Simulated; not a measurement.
**ScCd(100) (Pm-3m bulk, the cell from a database of computed structures, not from a measurement, 7 atomic planes (those closer than 0.6 Å count as one), 10 Å, Cd-terminated, slab composition Cd4Sc3): images, spectra and barriers**

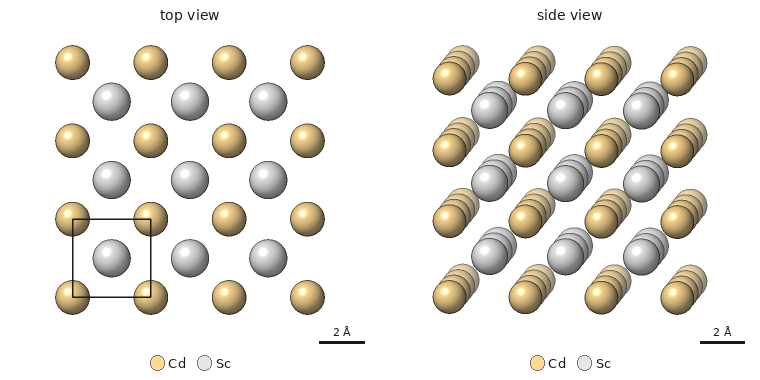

The relaxed structure from above and from the side.

Computed with DFT LDA, scalar-relativistic, plane waves, PAW. Cutoff 420 eV, 14 × 14 k-points, Gaussian smearing 0.1 eV, dipole correction. The slab is a cut without reconstruction beyond its cell, at the source's lattice constants, with its lower half held fixed and the rest relaxed. No spin polarisation. The run warns that the functional's potential is rough in the thin density of the vacuum, where the tip is; weak contrasts and barriers may feel it.

The STM signal is simulated in the Tersoff–Hamann approximation. Bias windows are sharp sums over the levels of the k mesh.

```cif
data_structure
_symmetry_space_group_name_H-M 'P 1'
_symmetry_Int_Tables_number 1
_cell_length_a 3.5263
_cell_length_b 3.5263
_cell_length_c 28.5788
_cell_angle_alpha 90.000
_cell_angle_beta 90.000
_cell_angle_gamma 90.000
_cell_volume 355.36
loop_
_atom_site_label
_atom_site_type_symbol
_atom_site_fract_x
_atom_site_fract_y
_atom_site_fract_z
_atom_site_occupancy
Cd1 Cd 0.00000 0.00000 0.31492 1
Sc1 Sc 0.50000 0.50000 0.37661 1
Cd2 Cd 0.00000 0.00000 0.43831 1
Sc2 Sc 0.50000 0.50000 0.49561 1
Cd3 Cd 0.00000 0.00000 0.55341 1
Sc3 Sc 0.50000 0.50000 0.61428 1
Cd4 Cd 0.00000 0.00000 0.67030 1
```

The last single point, restarted from the relaxation's density, took 110 s on 1 thread of Intel(R) Xeon(R) Platinum 8375C CPU @ 2.90GHz (Ice Lake), with other jobs on the host, peak memory 1 GiB.

Part 1: One image

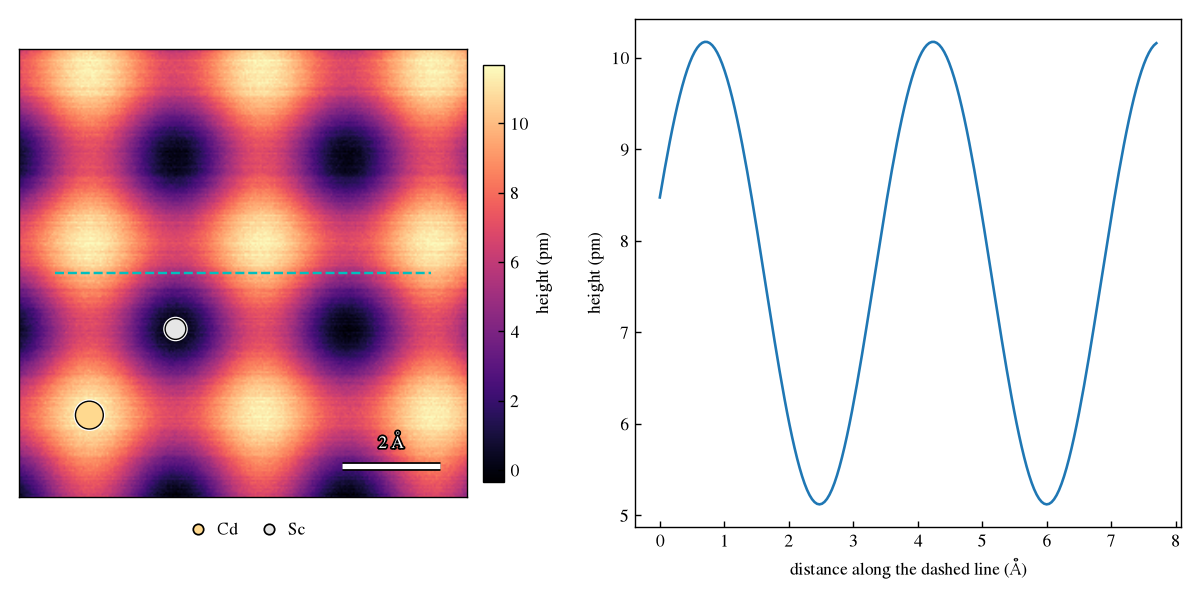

Constant-current image at a set point of 2.2 × 10⁻⁴ e/Å³ of this surface, sample bias −0.50 V. The atoms seen from above are drawn over one corner (deeper ones smaller). The right panel is the profile along the dashed line. Noise was added to mimic a scan.

Q: What lies under the maxima and minima of this image?

A: The brightest spots lie over the top Cd atoms; the darkest points are over the sites above the Sc atoms 1.6 Å below the top plane. The corrugation is 11 pm at a mean tip height of 3.0 Å.

Part 2: Approach curves

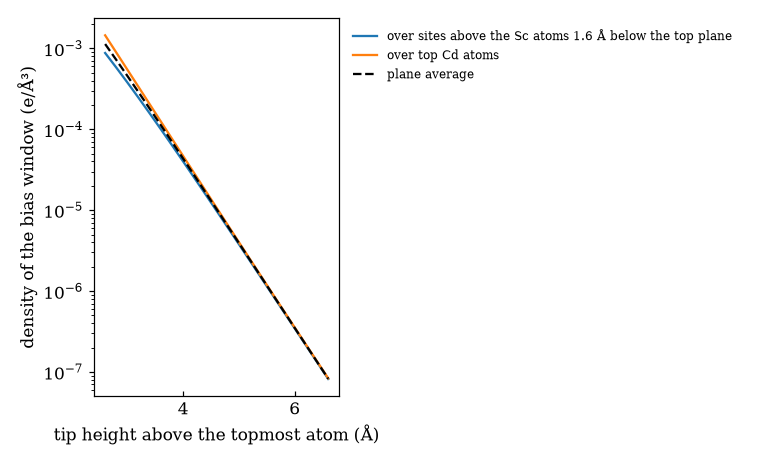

Approach curves over this surface at a sample bias of −2.00 V.

Q: Estimate the decay constant and the apparent barrier, and compare with the vacuum level, which the run puts 4.44 eV above zero bias.

A: Near 4 Å the plane average falls as exp(−2.39 z/Å), a factor of 11 per ångström, which gives an apparent barrier of 5.4 eV (0.952 eV Å² times the slope squared). The apparent barrier is above 4.44 eV. At 4 Å the 0.25 eV of states nearest the highest filled state carry 33 % of the density.

Part 3: States by depth

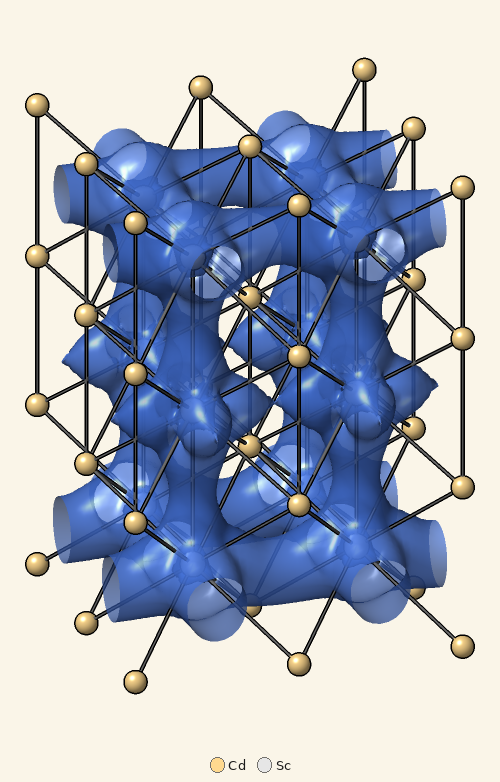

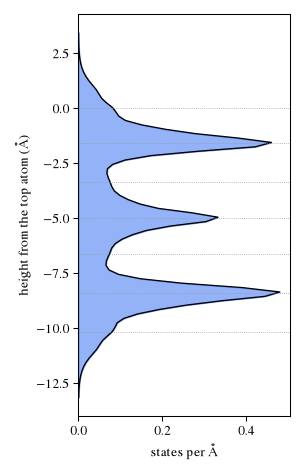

Density of all states between +0.25 and +0.50 eV (zero: the Fermi level) of this surface: blue isosurface at 1.5 × 10⁻² e/Å³, seen from the side, tilted, and the full density summed over planes, the part near the nuclei included (dotted lines mark the atomic planes).

The first picture shows the smooth PAW orbitals' density alone, which lacks about 23 % of these states' charge, near the nuclei; the shares below count all of it.

Q: How is this energy window spread over the atomic planes?

A: The window holds 1.9 states per cell. Shares by plane (space cut midway between planes), top to bottom: Cd 8 %, Sc 24 %, Cd 7 %, Sc 18 %, Cd 7 %, Sc 27 %, Cd 9 %; the outer planes' shares include the vacuum, and density in a gap between layers is shared out between the planes on either side.
